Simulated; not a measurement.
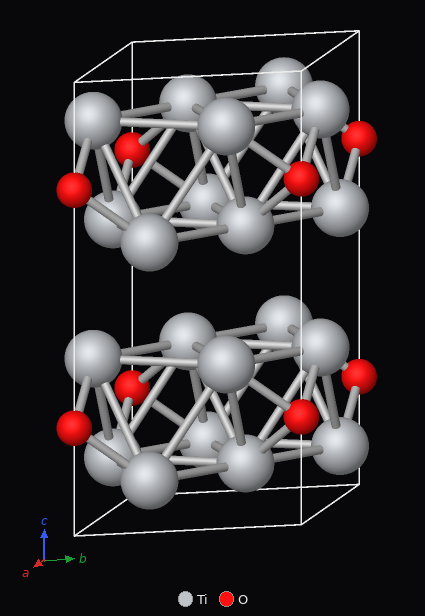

Structure drawing (ball-and-stick), viewed slightly off an axis. The lines enclose the conventional unit cell; boundary atoms appear with their images.

Its composition is Ti$_{6}$O. Space group: P-31m (No. 162). Lattice: primitive hexagonal. There are 14 atoms in the cell: 12 Ti, 2 O. With all contacts inside bonding distance counted, the coordination numbers are Ti 10 to 13 (mean 11.5) and O 6. Not all metal-metal contacts are counted.

Its origin is a structure as deposited in the Crystallography Open Database. The cell was then strained or its atoms displaced on purpose. It went into a calculation with the program.

At this level of theory the cell isn't at rest (forces up to 0.8 eV/Å), so its distances can differ from those at equilibrium, the more so the softer the solid.

Time and hardware: the PBE+U single point behind this (14 atoms in its input) took 78 s of wall time on 2 threads of Arm Neoverse V1, with a peak memory of 1.7 GiB. The host was shared, so the time is rough. The program was a development build.
